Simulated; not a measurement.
# Run report: Ta₂C, phonon calculation

- system: Ta₂C (3 atoms in the cell)
- method: DFT LDA, scalar-relativistic, plane waves, PAW, no spin polarisation

The structure derives from an entry of the Crystallography Open Database. It belongs to a series of runs on one base structure; here: response run with phocccold0.3.

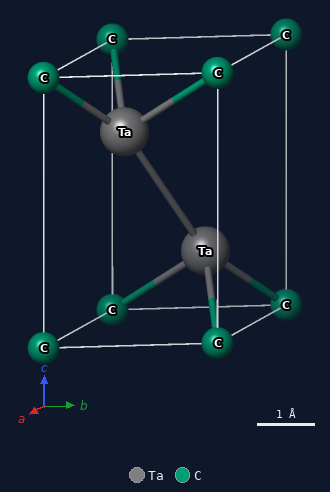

*The structure as given in the input (ball-and-stick view of the cell of the calculation, seen slightly off an axis). An atom can appear more than once, as a periodic image.*

Near neighbours in the periodic cell (some may lie outside the picture): Ta has 3 C at 2.16 Å and 12 Ta at 3.00 to 3.08 Å; C has 6 Ta at 2.16 Å.

**Key numbers**

| quantity | value |
| --- | --- |
| outcome | converged |
| space group (tolerance 0.01 Å) | P-3m1 (164) |
| electrons treated | 30 |
| free energy | −19610.1530 eV |
| Fermi energy | 18.690 eV |
| gap on the k-point mesh | none (metallic) |
| hardware | 1 thread of Arm Neoverse V2, 24 GiB of memory available, shared host |
| wall time | 4.2 min |
| peak memory | 1.9 GiB |

**Remarks**

Results for this metal are sensitive to the k-point mesh. Spin–orbit coupling is left out, which matters for Ta.

**Input file**
```yaml
crystal:
  lattice:
    - [3.0771279738, 0.0, 0.0]
    - [-1.5385639869, 2.664870996, 0.0]
    - [0.0, 0.0, 4.8881533035]
  atoms:
    - { symbol: Ta, position: [0.3333333333, 0.6666666667, 0.2530795643] }
    - { symbol: Ta, position: [0.6666666667, 0.3333333333, 0.7469204357] }
    - { symbol: C, position: [0.0, 0.0, 0.0] }
basis:
  ecutwfc: 420
kpoints:
  mp_grid: { grid: [18, 18, 10] }
hamiltonian:
  xc: lda
scf:
  occupations: { method: cold, width: 0.3 }
output:
  eigenvalues: true
phonons:
  method: dfpt
```

Launch command:
```bash
dft run input.yaml --threads 1 --pin off --max-ram 3072MiB --backend cpu --events-out ev --progress --plain --runs-dir out
```

**Log**
```
Engine: dft, aarch64-unknown-linux-gnu
Pseudopotentials: kind: paw
Pseudopotential: Ta, paw, valence charge 13, recommended cutoff 420 eV (normal), Ta.paw
Pseudopotential: C, paw, valence charge 4, recommended cutoff 420 eV (normal), C.paw
Functional definition: SPW92
  exchange = slater_x
  correlation = pw_c
Crystal: 3 atoms, lattice volume = 40.084 Å³
Basis set: ecut = 420 eV, 773 PW (Γ), exchange–correlation on 48×48×72 points (8 copies of the dense FFT grid, shifted against one another)
Bands: 19, of which v1, the nominal top of the filled ones, is band 15 counted from 1 (14 counted from 0)
Symmetry: 12 space group operations
k-points: 866 of 3240 (irreducible under 2 space group operations, time reversal used)
Non-local potential: Ta, projectors of the file, l = 0: 3, l = 1: 2, l = 2: 2, l = 3: 1
Non-local potential: C, projectors of the file, l = 0: 2, l = 1: 2, l = 2: 1
PAW form: soft (Blöchl's): semilocal exchange-correlation on the pseudo side does not see the compensation charge
PAW frozen core: Ta, regenerated for the run's functional, and the local potential with it (the file was generated under x = pbe(κ = 0.804, μ = 0.2195149727645171), c = pbe(β = 0.06672455060314922))
PAW frozen core: C, regenerated for the run's functional, and the local potential with it (the file was generated under x = pbe(κ = 0.804, μ = 0.2195149727645171), c = pbe(β = 0.06672455060314922))
PAW one-centre angular grid: Ta, 590 points (default); XC on 64 Gauss nodes
PAW one-centre angular grid: C, 110 points (default); XC on 64 Gauss nodes
Initial density: superposition of atomic densities (neutral atoms: chi_scale 0, normalization atom), corrected by the library's trained network
Initial wavefunctions: pseudopotential atomic-orbital guess
Functional: x = slater, c = lda
SCF iter   1: F=—  HF=-19610.157411 eV  |F-HF|=—  |Δ(HF+E_count)|=         —  Δρ=7.15e-3  dr2=1.31e-2  ethr=1.77e-3  ⟨swp⟩=5.0  Hψ=72428  notcnv=0
preconditioner: auto → Kerker (q_TF=auto, 2.600 Å⁻¹)  [metal: Δε(μ)=0.004 eV  Ē_g=7.237 eV  σ=0.300 eV  W_gap=0.01  n_scr=10 (ndim 8)  ℏωp=21.9 eV  f_vac=0.000  D(μ)=0.58/eV (n_scr^D=2)]
SCF iter   2: F=—  HF=-19610.154408 eV  |F-HF|=—  |Δ(HF+E_count)|=   3.00e-3  S|Δr|=    0.00e0  Δρ=4.03e-3  dr2=4.66e-3  ethr=4.38e-5  ⟨swp⟩=1.0  Hψ=23428  notcnv=0
SCF iter   3: F=—  HF=-19610.153107 eV  |F-HF|=—  |Δ(HF+E_count)|=   1.30e-3  S|Δr|=    0.00e0  Δρ=8.08e-4  dr2=2.69e-4  ethr=1.55e-5  ⟨swp⟩=2.1  Hψ=18197  notcnv=0
SCF iter   4: F=—  HF=-19610.153023 eV  |F-HF|=—  |Δ(HF+E_count)|=   8.40e-5  S|Δr|=    0.00e0  Δρ=2.27e-4  dr2=1.50e-5  ethr=8.97e-7  ⟨swp⟩=2.1  Hψ=20906  notcnv=0
SCF iter   5: F=—  HF=-19610.153017 eV  |F-HF|=—  |Δ(HF+E_count)|=   5.85e-6  S|Δr|=    0.00e0  Δρ=3.25e-5  dr2=5.58e-7  ethr=4.99e-8  ⟨swp⟩=2.2  Hψ=22110  notcnv=0
SCF iter   6: F=—  HF=-19610.153017 eV  |F-HF|=—  |Δ(HF+E_count)|=   8.62e-8  S|Δr|=    0.00e0  Δρ=7.03e-6  dr2=3.35e-8  ethr=1.86e-9  ⟨swp⟩=2.0  Hψ=22078  notcnv=0
SCF iter   7: F=—  HF=-19610.153017 eV  |F-HF|=—  |Δ(HF+E_count)|=   9.28e-9  S|Δr|=    0.00e0  Δρ=1.29e-6  dr2=1.50e-9  ethr=1.12e-10  ⟨swp⟩=2.0  Hψ=21470  notcnv=0
SCF iter   8: F=—  HF=-19610.153017 eV  |F-HF|=—  |Δ(HF+E_count)|=  4.37e-10  S|Δr|=    0.00e0  Δρ=2.72e-7  dr2=3.85e-11  ethr=5.00e-12  ⟨swp⟩=2.1  Hψ=22023  notcnv=0
SCF iter   9: F=-19610.153017 eV  HF=-19610.153017 eV  |F-HF|=3.64e-12  |Δ(HF+E_count)|=  3.64e-12  S|Δr|=    0.00e0  Δρ=4.66e-8  dr2=7.07e-13  ethr=1.00e-12  ⟨swp⟩=6.0  Hψ=73519  notcnv=0
SCF 1 converged in 9 iterations: F = -19610.153017 eV  dr2 = 7.07e-13
  greatest PAW one-centre occupation: 1.000 electrons in one spin orbital (limit 2), on the Ta atom at site 1 (counted from 0), in its partial waves of l = 0
DFPT response loops at Γ: preconditioner auto → Kerker (q_TF=auto, 2.600 Å⁻¹) (partly filled bands, converged f_vac=0.000); β = 1.00, the filter's whole step (`scf.mixing.beta` (0.50) is not read by the response loops under this deck's `scf.mixing.preconditioner`; to damp them name `kerker` or `kerker_dos`, under which they read `scf.mixing.beta`, and type it under 1.00, their step now; both keys bind the ground state too); Broyden in place of MSR1
SCF converged after 9 iterations
Stability not checked: this state was not tested for a lower state beside it, because cold or Methfessel-Paxton smearing, or corrected tetrahedra, fill the levels in a way that the test cannot read (fill_not_monotonic; see scf.lower_state_search)
Free energy (F): -19610.153017 eV
Harris-Foulkes:  -19610.153017 eV  (|F-HF|=3.64e-12)
Internal energy: -19610.176310 eV  (E = F + TS)
E sigma→0 (E₀):  -19610.160781 eV
Entropy (-TS):   0.023293 eV (7.764 meV/atom)
Fermi energy:    18.690386 eV
Step filling:    the computed levels leave a gap of 0.0069 eV = 0.0 smearing widths at the electron count; against every level under it full and every level over it empty, smearing changes F+E_penalty+E_count by +5.113 meV and its σ→0 estimate by -2.652 meV
--- Per-component energies (eV) ---
  E_band       = -181.365254
  E_kinetic    = 825.476077
  E_local      = -1162.921908  (includes V_loc(G=0)·N_el)
  E_nonlocal   = 68.039128
  E_hartree    = 401.479154
  E_xc         = -483.907763
  E_vxc        = -470.670590  (∫ρ·V_xc dr)
  E_paw        = -16389.816330  (= ΣΔE_a)
  E_vpaw       = -244.246534  (= ΣTr[D̂ρ^β])
  E_aug_tail   = 0.000275  (compensation charges beyond the density's cutoff)
  E_ewald      = -2869.105581
  E_core_change = 0.580638  (= ΣΔE_core)
  E_smearing   = 0.023293  (= −TS)
  E_closure    = -0.000000  (closes the sum)
  Σ components = -19610.153017   (vs F -19610.153017, Δ=0.00e0)
--- Band table (eV; the first three rows and the last of 866) ---
  k-point 0: bands = ["-48.9149", "-48.8358", "-15.9790", "-15.2169", "-15.2169", "-15.0926", "-15.0926", "-14.9999", "5.8197", "11.8287", "15.0990", "15.0990", "15.9246", "18.7443", "19.2635", "19.2635", "19.8937", "19.8937", "21.1538"]
  k-point 1: bands = ["-48.9130", "-48.8378", "-15.9568", "-15.2139", "-15.2139", "-15.0956", "-15.0956", "-15.0256", "5.8662", "11.7601", "15.0710", "15.0710", "15.9722", "18.6229", "19.1589", "19.1589", "19.9959", "19.9959", "21.3309"]
  k-point 2: bands = ["-48.9074", "-48.8434", "-15.8919", "-15.2053", "-15.2053", "-15.1043", "-15.1043", "-15.0995", "5.9927", "11.5752", "15.0015", "15.0015", "16.1164", "18.3251", "18.9134", "18.9134", "20.3375", "20.3375", "21.7177"]
  k-point 865: bands = ["-48.8462", "-48.8211", "-15.7737", "-15.7020", "-15.5087", "-15.4827", "-15.3330", "-15.2127", "7.6457", "12.6211", "14.1107", "14.5279", "16.1151", "16.6660", "17.4278", "21.0078", "21.8183", "22.0920", "23.4712"]
--- Phonons (Γ-DFPT): 4 representative perturbations + reference, on 866 of 3240 k-points (Σ response iterations 12) ---
  k mesh reduced under 2 symmetry operations, with k and −k counted as one. Each operation leaves every solved perturbation unchanged. A smaller set is not used because it would not reduce the number of displacements times k-points to solve
  ASR residual: 5.723e-6 → 0.000e0 eV/Å²; symmetrization residual: 2.747e-6 eV/Å²
  ASR residual per site (eV/Å²): 5.72e-6 5.72e-6 2.89e-6
  Γ frequencies (cm⁻¹): 0.00 0.00 0.00 130.18 130.18 224.16 657.56 675.32 675.32
  non-analytic LO–TO correction: not included (Born effective charges unavailable; polar crystals: no LO–TO splitting at Γ)
```

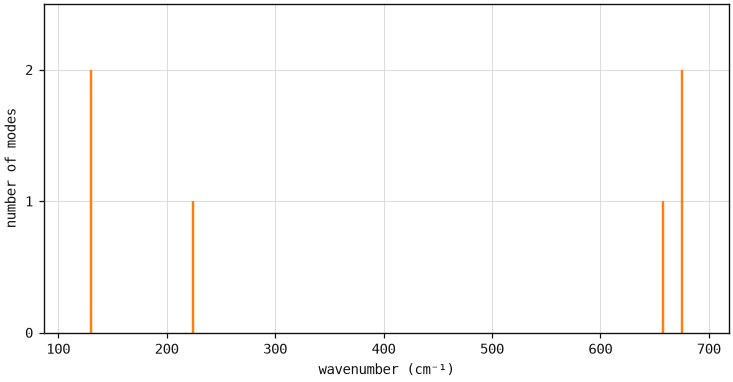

*Optical phonons at the zone centre (no LO–TO term); neighbouring modes closer than 3 cm⁻¹ are counted in one stick.*

6 modes from 130 to 675 cm⁻¹, none imaginary.
